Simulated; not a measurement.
# Geometry relaxation of Si2H6

System: Si2H6.
Method: RKS PBE0-D4/def2-TZVP.

Figures and captions count atoms from 1; the log counts them from 0 in places.

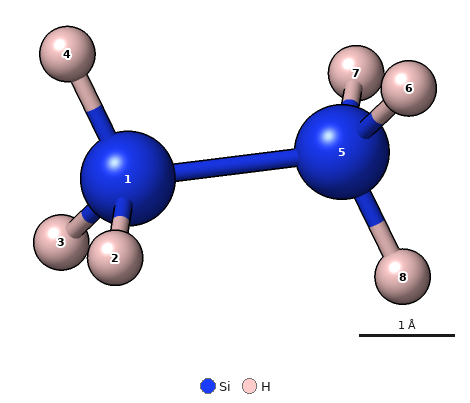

*The structure as given in the input (ball-and-stick view, seen at a tilt; atoms are numbered from 1 in the order of the input).*

Bond lengths as drawn: H–Si 1.49 Å and Si–Si 2.34 Å.

## Input file
```yaml
crystal:
  periodic: [false, false, false]
  atoms:
    - {symbol: Si, position_ang: [-0.612196, 0.331728, 0.241472]}
    - {symbol: H, position_ang: [0.858668, 0.363807, 0.012667]}
    - {symbol: H, position_ang: [-1.277564, -0.129319, -1.005715]}
    - {symbol: H, position_ang: [-0.904600, -0.634121, 1.332999]}
    - {symbol: Si, position_ang: [-1.368801, 2.468322, 0.821738]}
    - {symbol: H, position_ang: [-0.700883, 2.932576, 2.067612]}
    - {symbol: H, position_ang: [-2.839091, 2.452627, 1.049388]}
    - {symbol: H, position_ang: [-1.067714, 3.436935, -0.266746]}
basis:
  gaussian: {orbitals: def2-TZVP}
hamiltonian: {xc: pbe0, dispersion: d4}
relax: {f_tol: 0.005, max_steps: 200}
```

Hardware: 8 threads of Intel Xeon @ 2.50GHz, 180 GiB of memory available, shared host.

Command:
```bash
dft run in.yaml --threads 8 --pin off --events-out ev --progress --plain --max-ram 19148MiB
```

## Output
```
Functional definition: PBE0
  name "PBE0"
  cite "Adamo & Barone, J. Chem. Phys. 110, 6158 (1999) doi:10.1063/1.478522"
  cite "Perdew, Burke & Ernzerhof, Phys. Rev. Lett. 77, 3865 (1996) doi:10.1103/PhysRevLett.77.3865"
  parent pbe
  parameter a = 0.25
  parameter kappa = 0.804
  parameter beta = 0.06672455060314922
  exchange = (1 - a)*pbe_x(kappa = kappa, mu = beta*pi^2/3) + a*exact_x
  correlation = pbe_c(beta = beta)
800 factors; their error is unknown
mean field evaluation 1: about -15845.7454 eV, gradient 1.1e1 eV
mean field evaluation 2: about -15846.0993 eV, gradient 4.7e0 eV
mean field evaluation 4: about -15846.1644 eV, gradient 1.9e-1 eV
mean field evaluation 8: about -15846.2304 eV, gradient 1.5e-2 eV
mean field -15846.23041056 eV, -582.3382266274 hartree, gradient 5.1e-5 eV, S^2 0.000000; 0 other end points of the search recorded, 0 dependent functions left out
the calculation of the forces begins
reference -15846.23044403 eV, -582.3382278571 hartree; 17, 17 occupied and 93, 93 virtual orbitals, 800 factors
relax step   1: F+E_penalty+E_count = -15846.33985665 eV  Δ(F+E_penalty+E_count) = +0.000e0 eV  max|allowed force component| = 6.037e-2 eV/Å  Δτ_max = 0.0000 Å  (20 SCF iters, accepted)
these checks for a lower state are left out or cut short: starts, cluster_reference, orbital_swaps, neighbouring_geometries, increment
800 factors; their error is unknown
mean field evaluation 16: about -15846.2306 eV, gradient 1.6e-4 eV
mean field -15846.23055740 eV, -582.3382320238 hartree, gradient 9.8e-6 eV, S^2 0.000000; 0 other end points of the search recorded, 0 dependent functions left out
the calculation of the forces begins
reference -15846.23059088 eV, -582.3382332538 hartree; 17, 17 occupied and 93, 93 virtual orbitals, 800 factors
relax step   2: F+E_penalty+E_count = -15846.33999638 eV  Δ(F+E_penalty+E_count) = -1.397e-4 eV  max|allowed force component| = 1.275e-2 eV/Å  Δτ_max = 0.0069 Å  (19 SCF iters, accepted)
these checks for a lower state are left out or cut short: starts, cluster_reference, orbital_swaps, neighbouring_geometries, increment
800 factors; their error is unknown
mean field -15846.23060580 eV, -582.3382338021 hartree, gradient 2.2e-5 eV, S^2 0.000000; 0 other end points of the search recorded, 0 dependent functions left out
the calculation of the forces begins
reference -15846.23063926 eV, -582.3382350318 hartree; 17, 17 occupied and 93, 93 virtual orbitals, 800 factors
relax step   3: F+E_penalty+E_count = -15846.34006053 eV  Δ(F+E_penalty+E_count) = -6.415e-5 eV  max|allowed force component| = 1.748e-3 eV/Å  Δτ_max = 0.0059 Å  (19 SCF iters, accepted)
800 factors; their error is unknown
mean field evaluation 32: about -15846.1639 eV, gradient 1.9e-1 eV
```

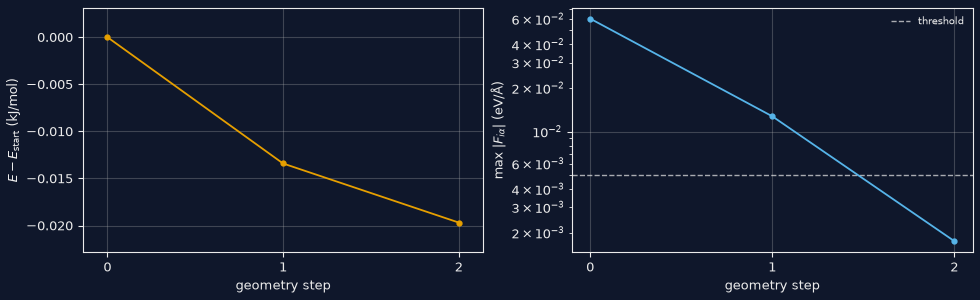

*Progress of the relaxation, step by step (the first geometry is step 0 here and step 1 in the log).*

The energy falls by 0.02 kJ/mol in 2 geometry steps. Largest force component: 0.06 eV/Å at the start, 0.0017 eV/Å at the end. The largest move after the best rigid fit is that of H2, 0.007 Å. By element the largest moves are H 0.007 Å, Si 0.005 Å. (Atoms are counted from 1 in the order of the input.)

```
mean field -15846.23060580 eV, -582.3382338021 hartree, gradient 2.2e-5 eV, S^2 0.000000; 1 other end points of the search recorded, 0 dependent functions left out
the calculation of the forces begins
reference -15846.23063926 eV, -582.3382350318 hartree; 17, 17 occupied and 93, 93 virtual orbitals, 800 factors
Total energy: -15846.34009399 eV, -582.3422574191 hartree
Atom 0 at    -0.609110     0.335959     0.241287 Å, force     0.000716    -0.001748    -0.000472 eV/Å
Atom 1 at     0.860539     0.357619     0.011873 Å, force     0.000184    -0.000410    -0.000011 eV/Å
Atom 2 at    -1.278249    -0.128659    -1.003427 Å, force    -0.000051    -0.000251    -0.000223 eV/Å
Atom 3 at    -0.906410    -0.631837     1.331201 Å, force    -0.000139    -0.000331     0.000040 eV/Å
Atom 4 at    -1.369233     2.469578     0.822126 Å, force    -0.000496     0.001682     0.000441 eV/Å
Atom 5 at    -0.701396     2.932877     2.068035 Å, force    -0.000021     0.000576     0.000148 eV/Å
Atom 6 at    -2.839253     2.449607     1.049290 Å, force     0.000026    -0.000178     0.000035 eV/Å
Atom 7 at    -1.069069     3.437412    -0.266971 Å, force    -0.000219     0.000660     0.000042 eV/Å
Dipole moment:    -0.000129    -0.000031     0.000028 e Å
```

## Trajectory as extended XYZ (Å, eV, eV/Å), 3 frames, from step=1 to step=3
```
8
Properties=species:S:1:pos:R:3:forces:R:3 step=1 energy=-15846.33986
Si   -0.6122    0.3317    0.2415    0.0445   0.0604  -0.0033
H     0.8587    0.3638    0.0127   -0.0201  -0.0153   0.0023
H    -1.2776   -0.1293   -1.0057   -0.0087  -0.0139  -0.0019
H    -0.9046   -0.6341    1.3330   -0.0080  -0.0163   0.0032
Si   -1.3688    2.4683    0.8217   -0.0132  -0.0020   0.0044
H    -0.7009    2.9326    2.0676    0.0007  -0.0059  -0.0035
H    -2.8391    2.4526    1.0494    0.0031   0.0001  -0.0004
H    -1.0677    3.4369   -0.2667    0.0017  -0.0070  -0.0008
8
Properties=species:S:1:pos:R:3:forces:R:3 step=2 energy=-15846.34000
Si   -0.6087    0.3365    0.2412    0.0011  -0.0042  -0.0009
H     0.8613    0.3575    0.0114   -0.0079   0.0070   0.0026
H    -1.2771   -0.1296   -1.0030   -0.0030   0.0000  -0.0060
H    -0.9048   -0.6322    1.3301   -0.0017  -0.0049   0.0072
Si   -1.3716    2.4694    0.8227    0.0128   0.0029  -0.0028
H    -0.7014    2.9311    2.0681   -0.0028   0.0028  -0.0015
H    -2.8417    2.4548    1.0505    0.0045  -0.0071  -0.0022
H    -1.0682    3.4350   -0.2676   -0.0028   0.0035   0.0035
8
Properties=species:S:1:pos:R:3:forces:R:3 step=3 energy=-15846.34006
Si   -0.6091    0.3360    0.2413    0.0007  -0.0017  -0.0005
H     0.8605    0.3576    0.0119    0.0002  -0.0004   0.0000
H    -1.2782   -0.1287   -1.0034   -0.0001  -0.0003  -0.0002
H    -0.9064   -0.6318    1.3312   -0.0001  -0.0003   0.0000
Si   -1.3692    2.4696    0.8221   -0.0005   0.0017   0.0004
H    -0.7014    2.9329    2.0680    0.0000   0.0006   0.0001
H    -2.8393    2.4496    1.0493    0.0000  -0.0002   0.0000
H    -1.0691    3.4374   -0.2670   -0.0002   0.0007   0.0000
```

## Summary

- outcome: converged
- total energy: −15846.3401 eV
- mean-field energy: −15846.2306 eV
- dispersion energy: −0.1095 eV
- SCF solution under orbital rotations: stable
- largest force (length of the vector) at the end: 0.002 eV/Å
- dipole moment: 0.00 D
- wall time: 4 s (CPU time 20 s)
- peak memory: 0.56 GiB
